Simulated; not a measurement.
# Magnetic state of CaMn2Bi2 from several starts

Does CaMn2Bi2 prefer parallel or opposed moments?

Main program and level: unnamed code; PBEsol; plane-wave spin-polarised DFT, collinear, default PAW files, self-consistent single point.

**What experiment says.**

“Metallic behavior induced by potassium doping of the trigonal antiferromagnetic insulator EuMn2As2” (2016, arxiv:1606.03969) quotes from earlier work for CaMn2Bi2, trigonal CaAl2Si2-type (bulk crystal): moment (ordered moment per Mn) 3.85 μB [literature value compiled in a comparison table].

Report form: the programs' logs are mostly left out.

In doubt: warnings of the run leave room for a lower electronic state (steps 2, 4, 5, 6, 7), so energies may not be the lowest and differences between runs may mislead.

### Step 1. Set-up

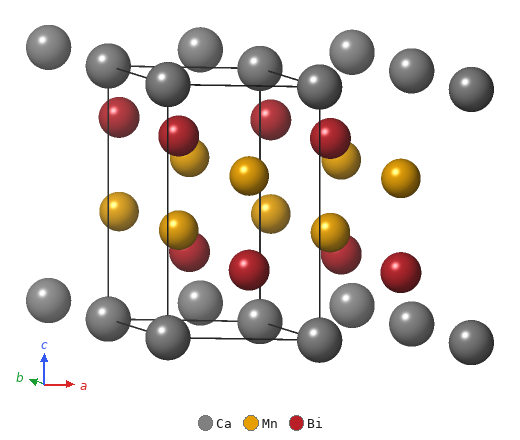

Start, viewed slightly off an axis; calcium grey, manganese orange, bismuth red. 2×2×1 cells are drawn. Some periodic images of atoms are drawn too.

### Step 2. Order 1, typed as ferro ++

The first start has every moment pointing the same way.

The input, input.yaml:

```yaml
crystal:
  lattice:
    - [4.6263818529, 0.0, 0.0]
    - [-2.3131909265, 4.0065642123, 0.0]
    - [0.0, 0.0, 7.728792]
  atoms:
    - { symbol: Ca, position: [0.0, 0.0, 0.0] }
    - { symbol: Mn, position: [0.66666667, 0.33333333, 0.620735], spin: 3.5 }
    - { symbol: Mn, position: [0.33333333, 0.66666667, 0.379265], spin: 3.5 }
    - { symbol: Bi, position: [0.66666667, 0.33333333, 0.248809] }
    - { symbol: Bi, position: [0.33333333, 0.66666667, 0.751191] }
magnetization:
  spin_polarized: true
kpoints:
  mp_grid: { grid: [12, 12, 6] }
hamiltonian:
  xc: pbesol
scf:
  occupations: { method: fermi_dirac, width: 0.15 }
checkpoint:
  write: ground.run
  compress: false
  write_wavefunctions: false
  write_every: 100000
```

The run is started by

```
> dft run input.yaml --threads 4 --pin off --max-ram 15360MiB --backend cpu --events-out ev --progress --plain --runs-dir out
```

The job ended after 22 s (4 threads of Arm Neoverse V2, shared host; peak memory 1.1 GiB; 85 s of CPU time).

Site moment by atom:

| atom | site moment (μB) |
| --- | --- |
| Ca1 | 0.05 |
| Mn2 | 4.09 |
| Mn3 | 4.09 |
| Bi4 | -0.03 |
| Bi5 | -0.03 |

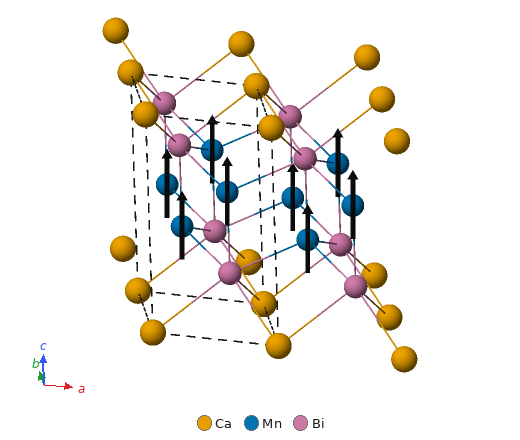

Site moment as arrows, the longest 4.09 μB. Up and down stand for the sign. Arrows give size and sign along the axis of quantisation, drawn up and down the page. Bonds to atoms that aren't drawn are left out. 2×2×1 cells are drawn. Some periodic images of atoms are drawn too.

The run ends ferromagnetic, with moments up to 4.09 μB.

### Step 3. Order 2, typed as antiferro +−

Now an order with opposed moments, at the same cutoff and smearing.

input.yaml, the sections that differ from step 2:

```yaml
crystal:
  lattice:
    - [4.6263818529, 0.0, 0.0]
    - [-2.3131909265, 4.0065642123, 0.0]
    - [0.0, 0.0, 7.728792]
  atoms:
    - { symbol: Ca, position: [0.0, 0.0, 0.0] }
    - { symbol: Mn, position: [0.66666667, 0.33333333, 0.620735], spin: 3.5 }
    - { symbol: Mn, position: [0.33333333, 0.66666667, 0.379265], spin: -3.5 }
    - { symbol: Bi, position: [0.66666667, 0.33333333, 0.248809] }
    - { symbol: Bi, position: [0.33333333, 0.66666667, 0.751191] }
output:
  write_density: true
  write_potential: true
  elf: true
  volumetric_format: npy
# magnetization, kpoints, hamiltonian, scf, checkpoint: as in step 2
```

It took 50 s on 4 threads; peak memory 1.2 GiB; 3.3 min of CPU time.

Site moment by atom:

| atom | site moment (μB) |
| --- | --- |
| Ca1 | 0.00 |
| Mn2 | 4.08 |
| Mn3 | -4.08 |
| Bi4 | 0.01 |
| Bi5 | -0.01 |

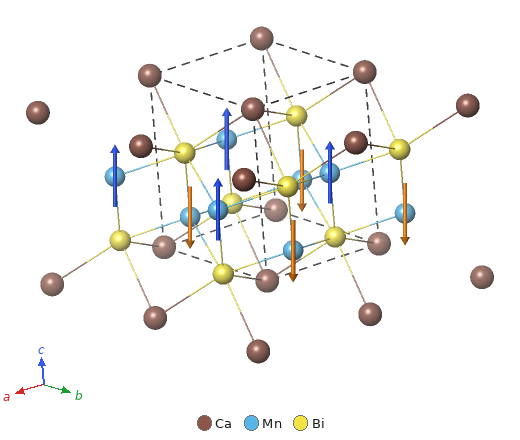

Site moment as arrows, the longest 4.08 μB. Up and down stand for the sign. Arrows give size and sign along the axis of quantisation, drawn up and down the page. The two directions have two colours. Bonds to atoms that aren't drawn are left out. 2×2×1 cells are drawn. Some periodic images of atoms are drawn too.

The run ends antiferromagnetic, with moments up to 4.08 μB, 77.3 meV an atom below the first run in free energy.

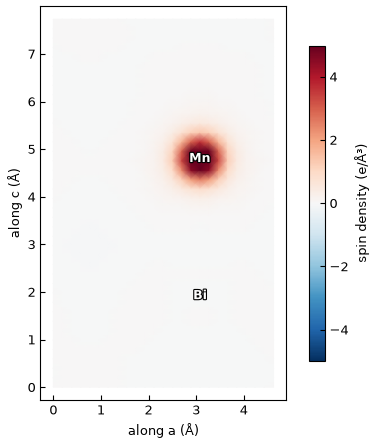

Spin density in the ac plane at fractional y = 0.333, with atoms of Mn and Bi within 0.2 Å of it.

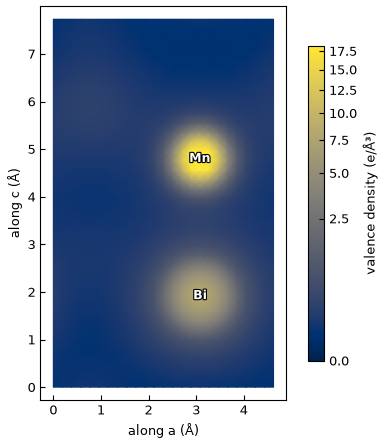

Valence density in the ac plane at fractional y = 0.333, with atoms of Mn and Bi within 0.2 Å of it. It is the smooth field of the valence electrons, not physical close to the nuclei. The colour scale is stretched toward low values.

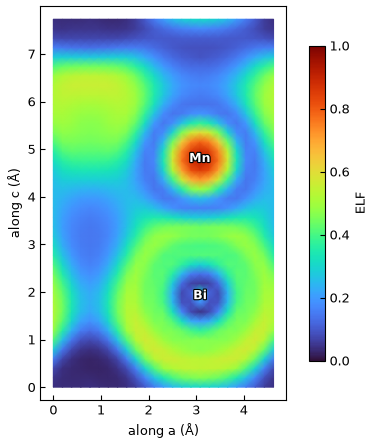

ELF in the ac plane at fractional y = 0.333, with atoms of Mn and Bi within 0.2 Å of it. It is the smooth field of the valence electrons, not physical close to the nuclei.

### Step 4. Order 3, typed as antiferro q=(0,0,1/2) +−+−

Wavevectors q are in fractions of the reciprocal vectors of the first cell as typed.

The cell is doubled to 10 atoms to hold this order.

input.yaml, the sections that differ from step 3:

```yaml
crystal:
  lattice:
    - [4.6263818529, 0.0, 0.0]
    - [-2.3131909265, 4.0065642123, 0.0]
    - [0.0, 0.0, 15.457584]
  atoms:
    - { symbol: Ca, position: [0.0, 0.0, 0.0] }
    - { symbol: Ca, position: [0.0, 0.0, 0.5] }
    - { symbol: Mn, position: [0.66666667, 0.33333333, 0.3103675], spin: 3.5 }
    - { symbol: Mn, position: [0.66666667, 0.33333333, 0.8103675], spin: -3.5 }
    - { symbol: Mn, position: [0.33333333, 0.66666667, 0.1896325], spin: 3.5 }
    - { symbol: Mn, position: [0.33333333, 0.66666667, 0.6896325], spin: -3.5 }
    - { symbol: Bi, position: [0.66666667, 0.33333333, 0.1244045] }
    - { symbol: Bi, position: [0.66666667, 0.33333333, 0.6244045] }
    - { symbol: Bi, position: [0.33333333, 0.66666667, 0.3755955] }
    - { symbol: Bi, position: [0.33333333, 0.66666667, 0.8755955] }
kpoints:
  mp_grid: { grid: [12, 12, 3] }
# magnetization, hamiltonian, scf, checkpoint: as in step 3
# output: removed
```

Elapsed: 35 s, on 4 threads; peak memory 2 GiB; 2.3 min of CPU time.

Site moment by atom:

| atom | site moment (μB) |
| --- | --- |
| Ca1 | 0.00 |
| Ca2 | 0.00 |
| Mn3 | 4.08 |
| Mn4 | -4.08 |
| Mn5 | 4.08 |
| Mn6 | -4.08 |
| Bi7 | -0.03 |
| Bi8 | 0.03 |
| Bi9 | -0.03 |
| Bi10 | 0.03 |

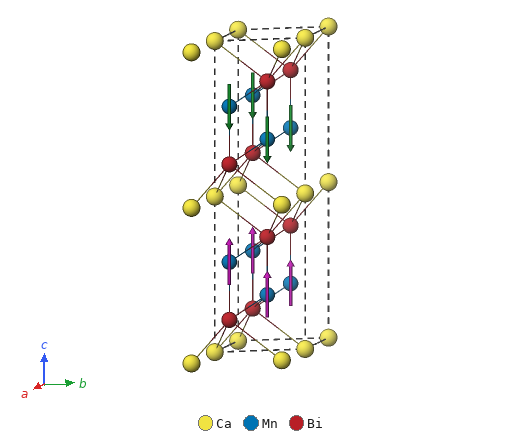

Site moment as arrows, the longest 4.08 μB. Up and down stand for the sign. Arrows give size and sign along the axis of quantisation, drawn up and down the page. The two directions have two colours. Bonds to atoms that aren't drawn are left out. 2×1×1 cells are drawn. Some periodic images of atoms are drawn too.

The run ends antiferromagnetic, with moments up to 4.08 μB, 4.17 meV an atom below the first run in free energy.

### Step 5. Order 4, typed as antiferro q=(0,1/2,0) +−−+

The density is converged from the given moments; the state reached depends on that start.

This order needs a doubled cell of 10 atoms.

This run holds the same structure in another cell (b 4.626 → 9.253 Å, c 15.458 → 7.729 Å).

input.yaml, the sections that differ from step 4:

```yaml
crystal:
  lattice:
    - [4.6263818529, 0.0, 0.0]
    - [-4.626381853, 8.0131284246, 0.0]
    - [0.0, 0.0, 7.728792]
  atoms:
    - { symbol: Ca, position: [0.0, 0.0, 0.0] }
    - { symbol: Ca, position: [0.0, 0.5, 0.0] }
    - { symbol: Mn, position: [0.66666667, 0.166666665, 0.620735], spin: 3.5 }
    - { symbol: Mn, position: [0.66666667, 0.666666665, 0.620735], spin: -3.5 }
    - { symbol: Mn, position: [0.33333333, 0.333333335, 0.379265], spin: -3.5 }
    - { symbol: Mn, position: [0.33333333, 0.833333335, 0.379265], spin: 3.5 }
    - { symbol: Bi, position: [0.66666667, 0.166666665, 0.248809] }
    - { symbol: Bi, position: [0.66666667, 0.666666665, 0.248809] }
    - { symbol: Bi, position: [0.33333333, 0.333333335, 0.751191] }
    - { symbol: Bi, position: [0.33333333, 0.833333335, 0.751191] }
kpoints:
  mp_grid: { grid: [12, 6, 6] }
# magnetization, hamiltonian, scf, checkpoint: as in step 4
```

It took 84 s on 4 threads; peak memory 3.9 GiB; 5.4 min of CPU time.

The run ends antiferromagnetic, with moments up to 4.07 μB, 63.0 meV an atom below the first run in free energy.

### Step 6. Order 5, typed as antiferro q=(0,0,1/2) +−−+

A self-consistent run from these starting moments shows which magnetic state they lead to.

The cell is doubled to 10 atoms to hold this order.

input.yaml, the sections that differ from step 5:

```yaml
crystal:
  lattice:
    - [4.6263818529, 0.0, 0.0]
    - [-2.3131909265, 4.0065642123, 0.0]
    - [0.0, 0.0, 15.457584]
  atoms:
    - { symbol: Ca, position: [0.0, 0.0, 0.0] }
    - { symbol: Ca, position: [0.0, 0.0, 0.5] }
    - { symbol: Mn, position: [0.66666667, 0.33333333, 0.3103675], spin: 3.5 }
    - { symbol: Mn, position: [0.66666667, 0.33333333, 0.8103675], spin: -3.5 }
    - { symbol: Mn, position: [0.33333333, 0.66666667, 0.1896325], spin: -3.5 }
    - { symbol: Mn, position: [0.33333333, 0.66666667, 0.6896325], spin: 3.5 }
    - { symbol: Bi, position: [0.66666667, 0.33333333, 0.1244045] }
    - { symbol: Bi, position: [0.66666667, 0.33333333, 0.6244045] }
    - { symbol: Bi, position: [0.33333333, 0.66666667, 0.3755955] }
    - { symbol: Bi, position: [0.33333333, 0.66666667, 0.8755955] }
kpoints:
  mp_grid: { grid: [12, 12, 3] }
# magnetization, hamiltonian, scf, checkpoint: as in step 5
```

The job ended after 34 s (4 threads; peak memory 2 GiB).

The run ends antiferromagnetic, with moments up to 4.08 μB, 74.7 meV an atom below the first run in free energy.

### Step 7. Run 6 (antiferro q=(0,1/2,0) +−+−)

This order needs a doubled cell of 10 atoms.

input.yaml, the sections that differ from step 6:

```yaml
crystal:
  lattice:
    - [4.6263818529, 0.0, 0.0]
    - [-4.626381853, 8.0131284246, 0.0]
    - [0.0, 0.0, 7.728792]
  atoms:
    - { symbol: Ca, position: [0.0, 0.0, 0.0] }
    - { symbol: Ca, position: [0.0, 0.5, 0.0] }
    - { symbol: Mn, position: [0.66666667, 0.166666665, 0.620735], spin: 3.5 }
    - { symbol: Mn, position: [0.66666667, 0.666666665, 0.620735], spin: -3.5 }
    - { symbol: Mn, position: [0.33333333, 0.333333335, 0.379265], spin: 3.5 }
    - { symbol: Mn, position: [0.33333333, 0.833333335, 0.379265], spin: -3.5 }
    - { symbol: Bi, position: [0.66666667, 0.166666665, 0.248809] }
    - { symbol: Bi, position: [0.66666667, 0.666666665, 0.248809] }
    - { symbol: Bi, position: [0.33333333, 0.333333335, 0.751191] }
    - { symbol: Bi, position: [0.33333333, 0.833333335, 0.751191] }
kpoints:
  mp_grid: { grid: [12, 6, 6] }
# magnetization, hamiltonian, scf, checkpoint: as in step 6
```

It took 94 s on 4 threads; peak memory 3.9 GiB.

The run ends antiferromagnetic, with moments up to 4.07 μB, 41.7 meV an atom below the first run in free energy.

### Step 8. Energies of the orders

Lowest of the starts tried; no proof of the ground state. Ranking, by row:

| typed order | final state | order kept | energy over the lowest (meV an atom) | energy (meV a magnetic atom) | largest moment (μB) | net moment (μB a cell) | atoms |
| --- | --- | --- | --- | --- | --- | --- | --- |
| antiferro +- | antiferromagnetic | yes | 0 | 0 | 4.077 | 0 | 5 |
| antiferro q=(0,0,1/2) +--+ | antiferromagnetic | yes | 2.597 | 6.494 | 4.082 | 0 | 10 |
| antiferro q=(0,1/2,0) +--+ | antiferromagnetic | yes | 14.34 | 35.86 | 4.067 | 0 | 10 |
| antiferro q=(0,1/2,0) +-+- | antiferromagnetic | yes | 35.66 | 89.14 | 4.073 | 0 | 10 |
| antiferro q=(0,0,1/2) +-+- | antiferromagnetic | yes | 73.17 | 182.9 | 4.081 | 0 | 10 |
| ferro ++ | ferromagnetic | yes | 77.34 | 193.4 | 4.095 | 8.85 | 5 |

### Step 9. Do the couplings give these energies?

Couplings from a run on the lowest state (constrained moments), for some of the shells:

| pair | distance (Å) | mean J (meV) | range within the shell (meV) |
| --- | --- | --- | --- |
| Mn–Mn | 3.26 | -27.7 | 0 |
| Mn–Mn | 4.63 | -4.80 | 0 |
| Mn–Mn | 5.66 | -0.709 | 0 |
| Mn–Mn | 6.44 | -0.290 | 0 |
| Mn–Mn | 7.31 | 0.708 | 0 |
| Mn–Mn | 7.73 | -0.428 | 0 |
| Mn–Mn | 7.93 | -1.28 | 0 |
| Mn–Mn | 8.01 | 0.370 | 0 |

With E = −Σ J e·e over ordered pairs, summed pair by pair out to 11.79 Å, the orders cost (meV a magnetic atom):

| typed order | self-consistent | from the couplings |
| --- | --- | --- |
| antiferro +- | 0.0 | 0.0 |
| antiferro q=(0,0,1/2) +--+ | 6.5 | 6.5 |
| antiferro q=(0,1/2,0) +--+ | 35.9 | 27.7 |
| antiferro q=(0,1/2,0) +-+- | 89.1 | 69.8 |
| antiferro q=(0,0,1/2) +-+- | 182.9 | 156.4 |
| ferro ++ | 193.4 | 172.4 |

### Step 10. Summary of results

```json
{"lowest state found": "antiferromagnetic (typed antiferro +−)", "largest site moment in that state": "4.08 μB", "net moment a cell in that state": "0 μB", "next state": "antiferromagnetic, 6.49 meV a magnetic atom higher"}
```

Of the runs that finished, the antiferromagnetic state from the start «antiferro +−» lies lowest, with moments up to 4.08 μB, 6.5 meV a magnetic atom below the next, another antiferromagnetic state. The moments on Mn change by no more than 1 % between the orders, so they keep their size. The couplings rank the orders as the self-consistent runs do; the largest miss is 26.5 meV, on an order at 183 meV. These are free energies at a smearing of 0.15 eV.

**Limits.** Only free energies at a smearing of 0.15 eV are compared; with states at the Fermi level the differences shift at zero width. Only the starts of this study were tried, which is no proof of the ground state: further patterns and wavevectors are not in the ranking. Computed site moments are spin alone, inside a sphere; measured ones hold the orbital part as well. The cell is a computed entry of a database, at its computed volume; whether it is the phase that this substance takes at low temperature was not checked, so the results belong to this structure alone.

Calculation against experiment:

| quantity | measured | PBEsol |
| --- | --- | --- |
| moment (Mn) (μB) | 3.85 | 4.08 (+5.9 %) |

Measured values from arxiv:1606.03969 (2016).

Verdict: The moment is off by +5.9 %. No cell relaxation is part of this session.

[Logs and program files are shortened in this print: banners, set-up blocks, solver, clock and traceback lines can be left out without a mark of their own.]

[Logs are printed without paths, hosts, clocks, repeated set-up lines and the standing remarks that a program may print on its own settings, such as how far it seeks lower states.]

[Hosts, paths, dates, database ids (printed as entryN), source tags and the programs' standing remarks are cut or masked in the printed files.]

[Where a cell is said to come from a database of computed structures, the database is the Materials Project.]
